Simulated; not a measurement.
# Single-point calculation, with input and output: C

C (P6/mmm, 2 atoms in the cell), computed with DFT LDA, scalar-relativistic, plane waves, PAW, spin-polarised.

The structure derives from a Materials Project entry.

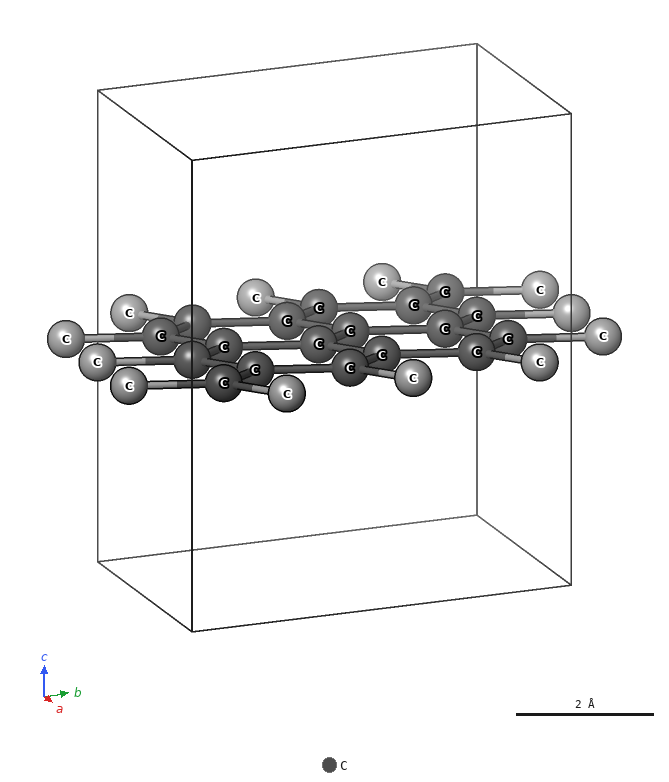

The input geometry (ball-and-stick view of the 3 × 3 repeat of the cell, with the vacuum cut short, seen slightly off an axis; neighbours outside the cell are drawn fainter). Near neighbours in the crystal (not all of them lie inside the picture): C has 3 C at 1.42 Å.

Key numbers:

```csv
quantity,value
outcome,converged
space group (tolerance 0.01 Å),P6/mmm (191)
electrons treated,8
free energy,−485.9098 eV
Fermi energy,−0.045 eV
gap on the k-point mesh,none (metallic)
net moment of the cell,0.00 μB
integrated absolute moment,0.00 μB
pressure,−1.54 GPa
largest force (length of the vector),under 0.001 eV/Å
hardware,"1 thread of Intel Xeon @ 2.50GHz (Skylake/Cascade Lake), 12 GiB of memory available, shared host"
wall time,5.1 s
peak memory,0.31 GiB
```

Warnings of the run: some starting moments were not kept.

Input file:
```yaml
crystal:
  lattice:
    - [2.4561701622, 0.0, 0.0]
    - [-1.2280850811, 2.1271057565, 0.0]
    - [0.0, 0.0, 8.52380336]
  atoms:
    - { symbol: C, position: [0.33333333, 0.66666667, 0.0], spin: 1.0 }
    - { symbol: C, position: [0.66666667, 0.33333333, 0.0], spin: 1.0 }
basis:
  ecutwfc: 420
kpoints:
  mp_grid: { grid: [12, 12, 2] }
hamiltonian:
  xc: lda
scf:
  occupations: { method: gaussian, width: 0.1 }
  lower_state_search: "off"
output:
  forces: true
  stress: true
  eigenvalues: true
  populations: true
magnetization:
  spin_polarized: true
```

Launched with:
```bash
dft run input.yaml --threads 1 --pin off --max-ram 2560MiB --backend cpu --events-out ev --progress --plain --runs-dir out
```

What the program printed:
```
Engine: dft, x86_64-unknown-linux-gnu
Pseudopotentials: kind: paw
Pseudopotential: C, paw, valence charge 4, recommended cutoff 420 eV (normal), C.paw
Functional definition: SPW92
  exchange = slater_x
  correlation = pw_c
Crystal: 2 atoms, lattice volume = 44.533 Å³
Basis set: ecut = 420 eV, 839 PW (Γ)
Bands: 9, of which v1, the nominal top of the filled ones, is band 4 counted from 1 (3 counted from 0)
Symmetry: 24 space group operations
Space group: P6/mmm (ITA 191), of the structure as read, at distance tolerance 3.5e-5 Å
Magnetic group: BNS 191.233 (UNI 1463), of the structure as read, at distance tolerance 3.5e-5 Å
k-points: 38 of 288
Non-local potential: C, projectors of the file, l = 0: 2, l = 1: 2, l = 2: 1
PAW form: soft (Blöchl's): semilocal exchange-correlation on the pseudo side does not see the compensation charge
PAW frozen core: C, regenerated for the run's functional, and the local potential with it (the file was generated under x = pbe(κ = 0.804, μ = 0.2195149727645171), c = pbe(β = 0.06672455060314922))
PAW one-centre angular grid: C, 110 points (default); XC on 64 Gauss nodes
Initial density: superposition of atomic densities (neutral atoms: chi_scale 0, normalization atom)
Starting moments: Σ|m| = 2 μB on 2 of 2 sites
Initial wavefunctions: pseudopotential atomic-orbital guess
Functional: x = slater, c = lda
SCF iter   1: F=—  HF=-486.334935 eV  |F-HF|=—  |Δ(HF+E_count)|=         —  Δρ=7.95e-2 (↑4.61e-2 ↓7.95e-2)  dr2=2.86e0  dr2_m=1.00e0  M=0.028 μB ∫|m|=0.063 μB  β_m=0.30  ethr=3.10e-3  ⟨swp⟩=6.1  Hψ=5057  notcnv=0
preconditioner: auto → none  [insulator: Δε(μ)=1.063 eV  Ē_g=19.464 eV  σ=0.100 eV  W_gap=1.00  n_scr=4 (ndim 8)  ℏωp=15.7 eV  f_vac=0.523  D(μ)=0.00/eV (n_scr^D=0)  ε∞_Penn≈1.7]
SCF iter   2: F=—  HF=-485.877320 eV  |F-HF|=—  |Δ(HF+E_count)|=   4.58e-1  Δρ=5.16e-2 (↑3.22e-2 ↓5.16e-2)  dr2=9.03e-1  dr2_m=4.97e-1  M=0.028 μB ∫|m|=0.049 μB  β_m=0.30  ethr=3.10e-3  ⟨swp⟩=2.5  Hψ=1885  notcnv=0  defer=73
SCF iter   3: F=—  HF=-485.726792 eV  |F-HF|=—  |Δ(HF+E_count)|=   1.51e-1  Δρ=2.55e-2 (↑2.55e-2 ↓2.43e-2)  dr2=1.50e-2  dr2_m=2.42e-1  M=0.028 μB ∫|m|=0.043 μB  β_m=0.30  ethr=3.10e-3  ⟨swp⟩=3.1  Hψ=1622  notcnv=0  defer=73
SCF iter   4: F=—  HF=-485.819153 eV  |F-HF|=—  |Δ(HF+E_count)|=   9.24e-2  Δρ=1.74e-2 (↑1.71e-2 ↓1.74e-2)  dr2=1.92e-3  dr2_m=1.19e-1  M=0.028 μB ∫|m|=0.037 μB  β_m=0.30  ethr=1.87e-4  ⟨swp⟩=2.0  Hψ=1384  notcnv=0  defer=72
SCF iter   5: F=—  HF=-485.864811 eV  |F-HF|=—  |Δ(HF+E_count)|=   4.57e-2  Δρ=1.20e-2 (↑1.20e-2 ↓1.20e-2)  dr2=8.42e-6  dr2_m=5.91e-2  M=0.028 μB ∫|m|=0.033 μB  β_m=0.30  ethr=2.39e-5  ⟨swp⟩=2.0  Hψ=798  notcnv=0  defer=72
SCF iter   6: F=—  HF=-485.886960 eV  |F-HF|=—  |Δ(HF+E_count)|=   2.21e-2  Δρ=8.52e-3 (↑8.52e-3 ↓8.50e-3)  dr2=2.62e-6  dr2_m=2.96e-2  M=0.026 μB ∫|m|=0.030 μB  β_m=0.30  ethr=1.05e-7  ⟨swp⟩=3.3  Hψ=1140  notcnv=0  defer=72
Mixer restart at iter 6: flushing history
spin-set hold released at iteration 6 (site moments contracting): the magnetisation degrees of freedom join the quasi-Newton model from the next iteration; the mixer history was flushed
SCF iter   7: F=—  HF=-485.897995 eV  |F-HF|=—  |Δ(HF+E_count)|=   1.10e-2  Δρ=6.07e-3 (↑6.07e-3 ↓6.06e-3)  dr2=1.27e-6  dr2_m=1.50e-2  M=0.024 μB ∫|m|=0.026 μB  β_m=0.65  ethr=3.27e-8  ⟨swp⟩=3.5  Hψ=1193  notcnv=0  defer=72
SCF iter   8: F=—  HF=-485.909741 eV  |F-HF|=—  |Δ(HF+E_count)|=   1.17e-2  Δρ=4.88e-4 (↑4.88e-4 ↓4.86e-4)  dr2=1.55e-8  dr2_m=9.67e-5  M=0.004 μB ∫|m|=0.005 μB  β_m=0.82  ethr=1.25e-9  ⟨swp⟩=9.7  Hψ=5684  notcnv=0
SCF iter   9: F=—  HF=-485.909829 eV  |F-HF|=—  |Δ(HF+E_count)|=   8.87e-5  Δρ=1.40e-4 (↑1.40e-4 ↓1.40e-4)  dr2=1.10e-9  dr2_m=8.01e-6  M=0.001 μB ∫|m|=0.001 μB  β_m=0.91  ethr=1.93e-10  ⟨swp⟩=8.0  Hψ=4009  notcnv=0
iter 10 did not close the SCF: its close was put off for a magnetic moment that had not settled (scf_convergence_deferred on its scf_iter line)
SCF iter  10: F=-485.909838 eV  HF=-485.909837 eV  |F-HF|=3.71e-9  |Δ(HF+E_count)|=   8.14e-6  Δρ=4.94e-6 (↑3.70e-6 ↓4.94e-6)  dr2=2.01e-9  dr2_m=7.42e-9  M=-0.000 μB ∫|m|=0.000 μB  β_m=0.94  ethr=1.38e-11  ⟨swp⟩=6.9  Hψ=3777  notcnv=0
iter 11 did not close the SCF: its close was put off for a magnetic moment that had not settled (scf_convergence_deferred on its scf_iter line)
SCF iter  11: F=-485.909838 eV  HF=-485.909838 eV  |F-HF|=4.56e-10  |Δ(HF+E_count)|=   5.82e-9  Δρ=5.99e-7 (↑5.99e-7 ↓5.07e-7)  dr2=6.20e-10  dr2_m=1.59e-11  M=0.000 μB ∫|m|=0.000 μB  β_m=0.81  ethr=1.38e-11  ⟨swp⟩=1.2  Hψ=1966  notcnv=0
iter 12 did not close the SCF: its close was put off for a magnetic moment that had not settled (scf_convergence_deferred on its scf_iter line)
SCF iter  12: F=-485.909838 eV  HF=-485.909838 eV  |F-HF|=1.22e-11  |Δ(HF+E_count)|=  2.85e-10  Δρ=1.70e-7 (↑1.70e-7 ↓1.64e-7)  dr2=1.10e-13  dr2_m=1.14e-11  M=0.000 μB ∫|m|=0.000 μB  β_m=0.89  ethr=7.75e-12  ⟨swp⟩=1.0  Hψ=1895  notcnv=0
SCF iter  13: F=-485.909838 eV  HF=-485.909838 eV  |F-HF|=4.55e-13  |Δ(HF+E_count)|=  1.38e-11  Δρ=1.05e-8 (↑9.16e-9 ↓1.05e-8)  dr2=3.18e-15  dr2_m=3.80e-14  M=0.000 μB ∫|m|=0.000 μB  ethr=1.00e-12  ⟨swp⟩=1.0  Hψ=1600  notcnv=0
WARN: the starting moments were not kept: the SCF closed with an absolute magnetisation of 1.4e-7 μB, where they sum to 2 μB in size (2 sites). That is at most 0.1 of that sum. Measured as dr2_m measures the in/out step, that magnetisation stands 6.8e-15 eV from none, at or under the dr2_threshold of 1.0e-7 eV: it is no larger than a step whose dr2_m would equal this threshold. The system may hold no moment; this SCF shows only that its start led to no more than that. To try another start: raise the starting moments (crystal.atoms[].spin, magnetization.per_species, magnetization.initial_magnetization, or on a non-collinear deck that types none of these the spinor_matrix: blocks that start its atoms; where the total moment is fixed, keep their sum and leave initial_magnetization as it is; typed ones take the place of any that the run laid by itself, positive ones on a crystal's lanthanoids without a Hubbard term where scf.initial_density.shell_occupations: [] is typed) or, if the notice of its spin-set hold's release reads "site moments contracting" or "site moments show no strong build", lengthen the hold (scf.mixing.spin_hold: { on: { confirm: 4 } }). Each may lead to a state that holds a moment. A second SCF, from the converged charge density, with the starting moments and any scf.initial_density.shell_occupations laid on it anew, would have followed, and was not run: the deck does not ask for one (magnetization.retry_lost_moments is false, the default). To let it run, set magnetization.retry_lost_moments: true and run the deck again, where that key's refused combinations let it; where memory then withholds it, that run's warning says so.
SCF 1 converged in 13 iterations: F = -485.909838 eV  dr2 = 3.18e-15
  greatest PAW one-centre occupation: 0.667 electrons in one spin orbital (limit 2), on the C atom at site 1 (counted from 0), in its partial waves of l = 0
```

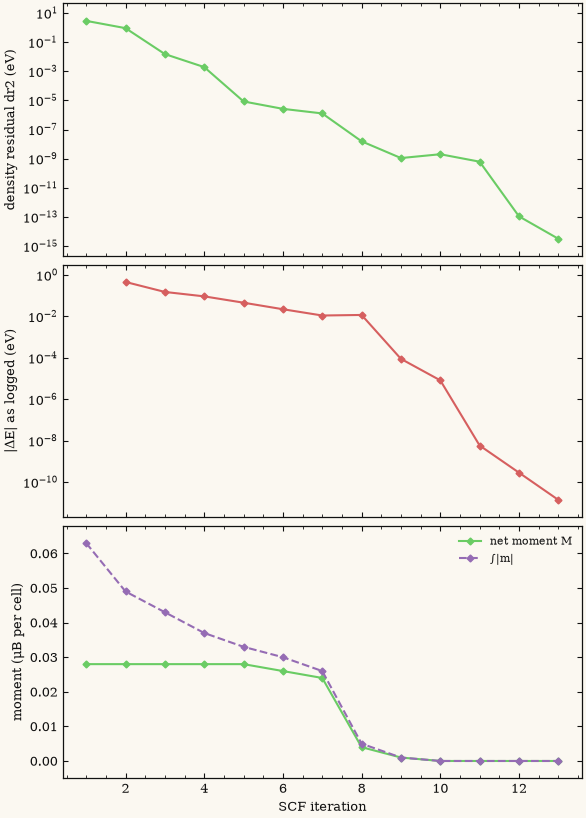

Convergence of the self-consistent field: density residual dr2, size of the energy change and magnetic moment against the SCF iteration. The residual falls almost steadily, with no more than small rises. The net moment stays at 0.0 μB per cell, and ∫|m| falls to zero.

```
SCF converged after 13 iterations
Magnetization: 0.0000 μB (4.0000 up, 4.0000 down)
Absolute magnetization: 0.0000 μB (∫|ρ↑−ρ↓|, with the PAW one-centre terms)
Spin contamination: 0.0000 ħ² per cell (⟨S²⟩ above its minimum at these occupations)
Per-site moments (μB) at R_I (Å): [(1.4040846145734552e-8, 0.5849540830351), (1.4040846161960025e-8, 0.5849540830351)]
Free energy (F): -485.909838 eV
Harris-Foulkes:  -485.909838 eV  (|F-HF|=4.55e-13)
Internal energy: -485.908270 eV  (E = F + TS)
E sigma→0 (E₀):  -485.909054 eV
Entropy (-TS):   -0.001567 eV (-0.784 meV/atom)
Fermi energy:    -0.045204 eV
--- Per-component energies (eV) ---
  E_band       = -73.225393
  E_kinetic    = 182.214226
  E_local      = -1208.548284  (includes V_loc(G=0)·N_el)
  E_nonlocal   = 56.927022
  E_hartree    = 514.841995
  E_xc         = -94.990069
  E_vxc        = -118.093108  (∫ρ·V_xc dr)
  E_paw        = -183.843100  (= ΣΔE_a)
  E_vpaw       = -15.409257  (= ΣTr[D̂ρ^β])
  E_aug_tail   = 0.000018  (compensation charges beyond the density's cutoff)
  E_ewald      = 247.364256
  E_core_change = 0.125665  (= ΣΔE_core)
  E_smearing   = -0.001567  (= −TS)
  E_closure    = -0.000000  (closes the sum)
  Σ components = -485.909838   (vs F -485.909838, Δ=0.00e0)
--- Forces (eV/Å), atoms counted from 1 ---
  atom   1  C      0.00000000    -0.00000000     0.00000000
  atom   2  C      0.00000000     0.00000000     0.00000000
  max |Σ_I F_I| component: 7.40e-17 eV/Å
--- Stress (GPa, compression-positive) ---
       -2.315624       0.000000       0.000000
        0.000000      -2.315624       0.000000
        0.000000       0.000000       0.000611
  P = ⅓ Tr σ = -1.5435 GPa (-15.435 kbar)
--- Band table (eV; the first three rows and the last of 76) ---
  k-point 0 ↑: bands = ["-19.4399", "-7.7668", "-3.0733", "-3.0733", "3.0923", "5.4334", "7.0566", "8.3089", "8.3089"]
  k-point 1 ↑: bands = ["-19.4399", "-7.7669", "-3.0738", "-3.0738", "3.7049", "4.0191", "8.3091", "8.3091", "9.0134"]
  k-point 2 ↑: bands = ["-19.2759", "-7.5684", "-3.7119", "-3.4160", "3.3161", "5.6519", "7.2681", "8.3905", "9.0068"]
  k-point 37 ↓: bands = ["-12.4702", "-12.4702", "-10.7277", "-0.0453", "-0.0453", "10.3450", "12.9603", "12.9603", "13.4673"]
--- Löwdin populations: 2 sites ---
  site symbol       q [e]    m [muB]
     0      C      3.9587     0.0000
     1      C      3.9587     0.0000
  spilling = 0.010318 (of n_electrons = 8.000000)
```

File populations.tsv:
```
# site	symbol	l	j	q_up	q_dn
# orbitals = lowdin
# n_electrons = 8.000000
# spilling = 0.010318
0	C	0_2S	-	0.447542	0.447542
0	C	1_2P	-	1.531822	1.531822
1	C	0_2S	-	0.447542	0.447542
1	C	1_2P	-	1.531822	1.531822
```

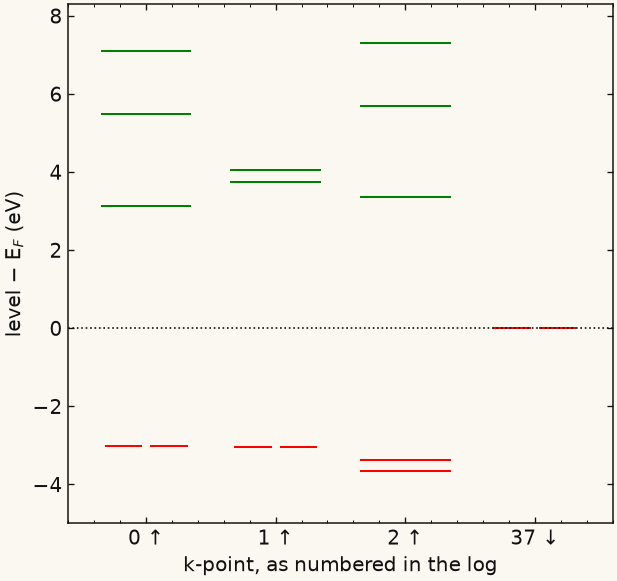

Kohn–Sham levels near the Fermi level (dotted) at the few k-points that the log prints; levels within 0.02 eV of each other stand side by side. The system is metallic on the full mesh.
